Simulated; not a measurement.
# AlN: single-point calculation

- system: AlN (8 atoms in the cell)
- method: DFT PBE, scalar-relativistic, plane waves, PAW, no spin polarisation

The structure derives from a Materials Project entry. It belongs to a series of runs on one base structure; here: all atoms moved at random (sigma 0.15 A a component), cell strained at random (sigma 0.05). Figures and captions count atoms from 1; the log counts them from 0 in places.

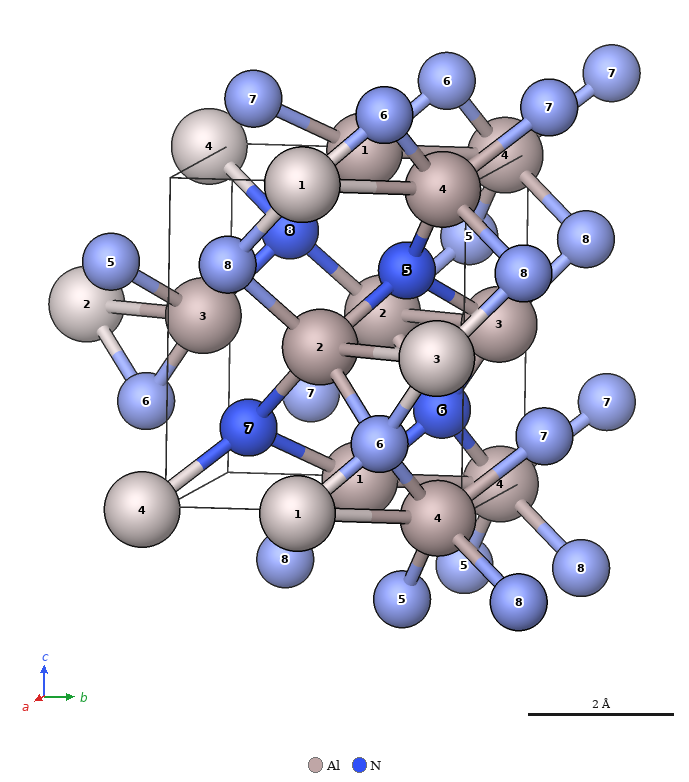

**Figure 1.** The structure as given in the input (ball-and-stick view of the cell of the calculation, set on other vectors, seen slightly off an axis; neighbours outside the cell are drawn fainter; atoms are numbered from 1 in the order of the input).

**Input file**
```yaml
crystal:
  lattice:
    - [4.5675064895, 0.1476446835, 0.0113125644]
    - [-0.1476446835, -4.0698953898, 0.0486492904]
    - [-0.0113125644, 0.0486492904, -4.1805275889]
  atoms:
    - { symbol: Al, position: [0.0387528986, 0.4383529458, 0.5379654334] }
    - { symbol: Al, position: [0.5029325251, 0.0375744683, 0.5228201737] }
    - { symbol: Al, position: [0.5220979851, 0.4356149297, 0.0004045594] }
    - { symbol: Al, position: [-0.0107030183, 0.0025801167, -0.0783131368] }
    - { symbol: "N", position: [0.712761732, 0.7560601577, 0.7529339048] }
    - { symbol: "N", position: [0.2405257382, 0.282440239, 0.7793572376] }
    - { symbol: "N", position: [0.2216372018, 0.763111681, 0.2272628241] }
    - { symbol: "N", position: [0.7719949375, 0.2842654618, 0.2575690038] }
basis:
  ecutwfc: 420
kpoints:
  mp_grid: { grid: [6, 6, 6] }
hamiltonian:
  xc: pbe
scf:
  occupations: { method: gaussian, width: 0.05 }
output:
  forces: true
  stress: true
  eigenvalues: true
  write_density: true
  write_potential: true
  elf: true
  volumetric_format: npy
```

Machine: 2 threads of Arm Neoverse V2, 24 GiB of memory available, shared host.

Command:
```bash
dft run input.yaml --threads 2 --pin off --max-ram 5120MiB --backend cpu --events-out ev --progress --plain --runs-dir out
```

**The program's output**
```
Engine: dft, aarch64-unknown-linux-gnu
Pseudopotentials: kind: paw
Pseudopotential: Al, paw, valence charge 3, recommended cutoff 420 eV (normal), Al.paw
Pseudopotential: N, paw, valence charge 5, recommended cutoff 420 eV (normal), N.paw
Functional definition: PBE
  parameter kappa = 0.804
  parameter beta = 0.06672455060314922
  exchange = pbe_x(kappa = kappa, mu = beta*pi^2/3)
  correlation = pbe_c(beta = beta)
Crystal: 8 atoms, lattice volume = 77.610 Å³
Basis set: ecut = 420 eV, 1519 PW (Γ), exchange–correlation on 64×60×60 points (8 copies of the dense FFT grid, shifted against one another)
Bands: 24, of which v1, the nominal top of the filled ones, is band 16 counted from 1 (15 counted from 0)
Symmetry: 1 space group operations
Space group: P1 (ITA 1), of the structure as read, at distance tolerance 4.3e-5 Å
k-points: 112 of 216 (time reversal used)
Non-local potential: Al, projectors of the file, l = 0: 2, l = 1: 2, l = 2: 1
Non-local potential: N, projectors of the file, l = 0: 2, l = 1: 2, l = 2: 1
PAW form: soft (Blöchl's): semilocal exchange-correlation on the pseudo side does not see the compensation charge
PAW one-centre angular grid: Al, 110 points (default); XC on 64 Gauss nodes
PAW one-centre angular grid: N, 110 points (default); XC on 64 Gauss nodes
Initial density: superposition of atomic densities (neutral atoms: chi_scale 0, normalization atom), corrected by the library's trained network
Initial wavefunctions: pseudopotential atomic-orbital guess
Functional: x = pbe(κ = 0.804, μ = 0.2195149727645171), c = pbe(β = 0.06672455060314922)
SCF iter   1: F=—  HF=-3689.712228 eV  |F-HF|=—  |Δ(HF+E_count)|=         —  Δρ=5.36e-3  dr2=2.00e-2  ethr=1.77e-3  ⟨swp⟩=6.7  Hψ=15744  notcnv=0  defer=65
preconditioner: auto → Resta (q_TF=auto, 2.354 Å⁻¹)  ε∞=4.4  [insulator: Δε(μ)=0.140 eV  Ē_g=13.010 eV  σ=0.050 eV  W_gap=0.95  n_scr=18 (ndim 8)  ℏωp=23.8 eV  f_vac=0.000  D(μ)=0.03/eV (n_scr^D=0)  ε∞_Penn≈4.4]
SCF iter   2: F=—  HF=-3689.708504 eV  |F-HF|=—  |Δ(HF+E_count)|=   3.72e-3  Δρ=2.81e-3  dr2=4.37e-3  ethr=6.25e-5  ⟨swp⟩=2.5  Hψ=4990  notcnv=0  defer=196
SCF iter   3: F=—  HF=-3689.707855 eV  |F-HF|=—  |Δ(HF+E_count)|=   6.49e-4  Δρ=1.18e-3  dr2=1.18e-3  ethr=1.37e-5  ⟨swp⟩=2.5  Hψ=3836  notcnv=0  defer=196
SCF iter   4: F=—  HF=-3689.707626 eV  |F-HF|=—  |Δ(HF+E_count)|=   2.29e-4  Δρ=2.27e-4  dr2=4.25e-5  ethr=3.70e-6  ⟨swp⟩=3.0  Hψ=4159  notcnv=0  defer=196
SCF iter   5: F=—  HF=-3689.707626 eV  |F-HF|=—  |Δ(HF+E_count)|=   3.58e-7  Δρ=9.45e-5  dr2=6.42e-6  ethr=1.33e-7  ⟨swp⟩=2.0  Hψ=3910  notcnv=0  defer=196
SCF iter   6: F=—  HF=-3689.707626 eV  |F-HF|=—  |Δ(HF+E_count)|=   1.73e-7  Δρ=2.96e-5  dr2=5.49e-7  ethr=2.01e-8  ⟨swp⟩=2.2  Hψ=3701  notcnv=0  defer=196
SCF iter   7: F=-3689.707626 eV  HF=-3689.707626 eV  |F-HF|=1.31e-8  |Δ(HF+E_count)|=   1.10e-9  Δρ=9.44e-6  dr2=6.27e-8  ethr=3.13e-10  ⟨swp⟩=13.3  Hψ=19134  notcnv=0
SCF 1 converged in 7 iterations: F = -3689.707626 eV  dr2 = 6.27e-8
  greatest PAW one-centre occupation: 0.826 electrons in one spin orbital (limit 2), on the N atom at site 5 (counted from 0), in its partial waves of l = 0
```

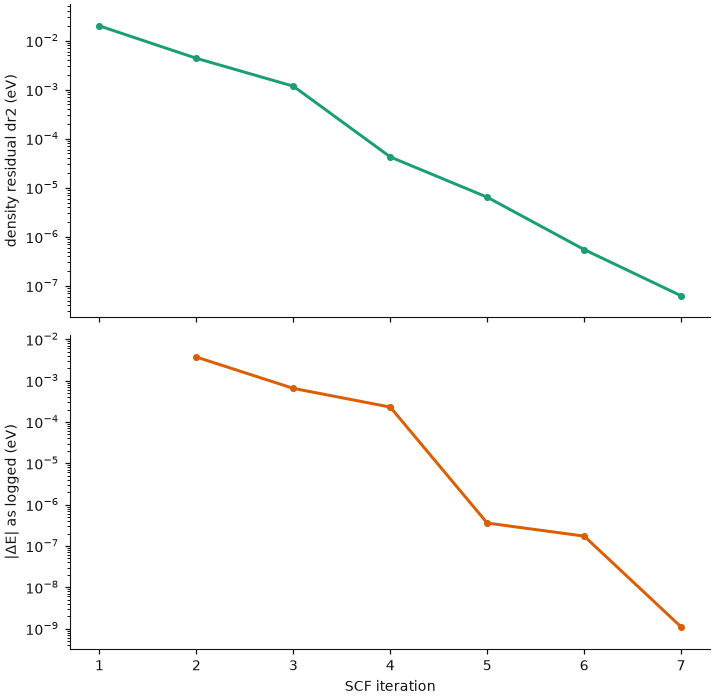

**Figure 2.** Convergence of the self-consistent field: density residual dr2 and size of the energy change against the SCF iteration. The residual falls at every step.

```
SCF converged after 7 iterations
Free energy (F): -3689.707626 eV
Harris-Foulkes:  -3689.707626 eV  (|F-HF|=1.31e-8)
Internal energy: -3689.707456 eV  (E = F + TS)
E sigma→0 (E₀):  -3689.707541 eV
Entropy (-TS):   -0.000170 eV (-0.021 meV/atom)
Fermi energy:    9.010812 eV
--- Per-component energies (eV) ---
  E_band       = 80.615873
  E_kinetic    = 653.710142
  E_local      = -878.021510  (includes V_loc(G=0)·N_el)
  E_nonlocal   = 229.069374
  E_hartree    = 304.362423
  E_xc         = -411.120567
  E_vxc        = -436.540398  (∫ρ·V_xc dr)
  E_paw        = -2383.928312  (= ΣΔE_a)
  E_vpaw       = -96.331079  (= ΣTr[D̂ρ^β])
  E_aug_tail   = 0.000394  (compensation charges beyond the density's cutoff)
  E_ewald      = -1203.779400
  E_smearing   = -0.000170  (= −TS)
  E_closure    = 0.000000  (closes the sum)
  Σ components = -3689.707626   (vs F -3689.707626, Δ=0.00e0)
--- Forces (eV/Å), atoms counted from 1 ---
  atom   1  Al    -5.58182666    -9.52163269     9.31403507
  atom   2  Al    -1.01652449     3.22411687     3.66524565
  atom   3  Al     0.28855432    -6.65868391    -3.43266562
  atom   4  Al     0.07461728     3.20016687    -7.90898594
  atom   5  N     -0.29933650     1.79807941     1.45751135
  atom   6  N      5.18116152     4.91571437    -0.96480687
  atom   7  N      1.71506486    -0.16042784    -1.82899888
  atom   8  N     -0.36175898     3.20254477    -0.30138289
  max |Σ_I F_I| component: 1.22e-4 eV/Å
--- Stress (GPa, compression-positive) ---
       39.623386     -13.603610     -22.763255
      -13.603455      32.897312      -5.533919
      -22.763355      -5.533807      40.992011
  P = ⅓ Tr σ = 37.8376 GPa (378.376 kbar)
--- Band table (eV; the first three rows and the last of 112) ---
  k-point 0: bands = ["-8.4305", "-5.8862", "-4.5235", "-3.1788", "1.1694", "2.3848", "2.6436", "4.6302", "5.0027", "5.4196", "5.8694", "6.4615", "7.3094", "7.8145", "8.5231", "8.9077", "9.0455", "10.8511", "11.5122", "13.7852", "15.1833", "15.9684", "17.2686", "19.6801"]
  k-point 1: bands = ["-8.3333", "-5.8747", "-4.6875", "-3.2375", "1.2777", "2.6237", "2.7673", "4.4039", "4.9465", "5.2881", "5.8346", "6.1127", "6.8997", "7.4581", "8.4875", "8.7331", "9.5384", "11.3713", "12.2748", "14.3247", "15.4103", "16.3066", "17.7270", "19.6447"]
  k-point 2: bands = ["-8.1061", "-5.8696", "-5.0511", "-3.3065", "1.5456", "3.0544", "3.1650", "3.9491", "4.5084", "5.2883", "5.5875", "5.8970", "6.2593", "6.6945", "8.0039", "8.5628", "10.8591", "12.5524", "13.5761", "15.4915", "15.8417", "17.1362", "18.6020", "19.0455"]
  k-point 111: bands = ["-7.5839", "-5.4471", "-5.3059", "-3.4473", "-0.1167", "1.2515", "1.4127", "3.0291", "4.6648", "6.0595", "6.4532", "7.0349", "7.9580", "8.5180", "8.8132", "8.9740", "13.2786", "13.8560", "14.3264", "15.5927", "15.8530", "16.8428", "17.3548", "17.9023"]
```

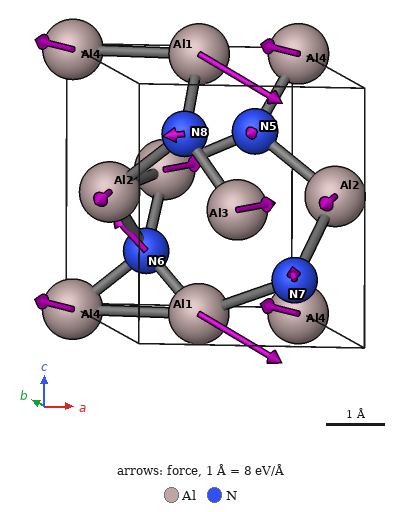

**Figure 3.** Forces on the atoms as pink arrows (ball-and-stick view of the cell of the calculation, set on other vectors, seen slightly off an axis; atoms are numbered from 1 in the order of the input). The largest act on Al1 (14.44 eV/Å); Al4 (8.53 eV/Å); Al3 (7.50 eV/Å); N6 (7.21 eV/Å), among others. The geometry is not a stationary point of this energy.

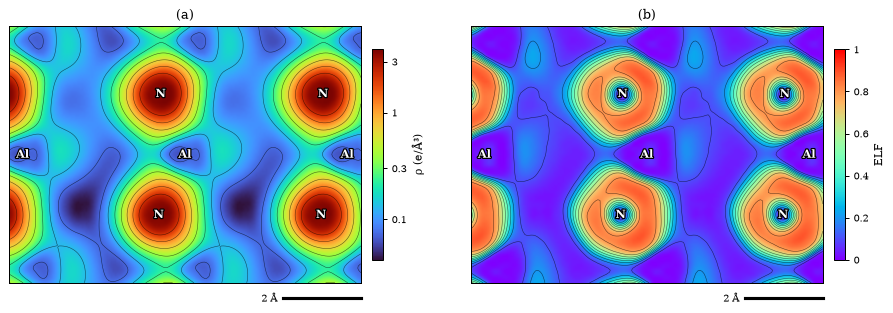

**Figure 4.** (a) valence electron density; (b) ELF on the (101̄) plane of the conventional cell. Atoms in the plane: Al and N. Al–N (1.68 Å): ρ at the midpoint is about 0.95 e/Å³; the ELF is about 0.85 at the midpoint. Al–N (1.70 Å): ρ is about 0.94 e/Å³ halfway; the ELF is about 0.85 at the midpoint. Away from the nuclei the density in this plane falls to 0.04 e/Å³ at its lowest. Core electrons are frozen (PAW), so the fields are smoothed inside the atomic spheres.

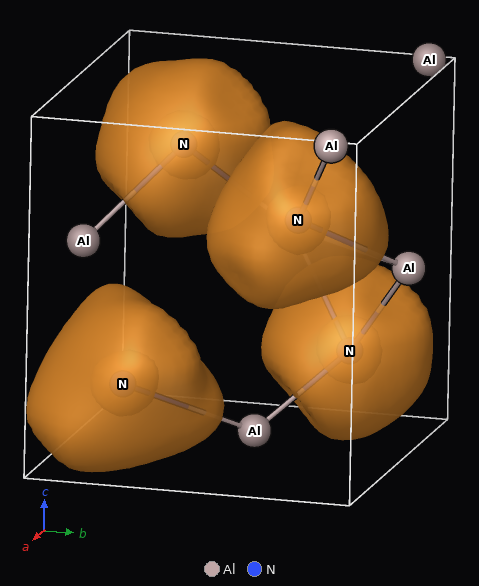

**Figure 5.** Isosurface of the electron localisation function at 0.65 (orange), seen slightly off an axis. Core shells and regions of very low density are left out. Sticks mark near contacts. The outline is the cell set on symmetry axes. Values along the shortest contacts: Al–N (1.54 Å): the ELF is about 0.80 at the midpoint.

**Key numbers**

```csv
quantity,value
outcome,converged
space group (tolerance 0.01 Å),P1 (1)
electrons treated,32
free energy,−3689.7076 eV
Fermi energy,9.011 eV
gap on the k-point mesh,0.07 eV
pressure,37.84 GPa
largest force (length of the vector),14.442 eV/Å
wall time,11 s (CPU time 22 s)
peak memory,0.42 GiB
```

**Remarks**

The cell is under a pressure of 38 GPa at this level, so it is not at its equilibrium volume.
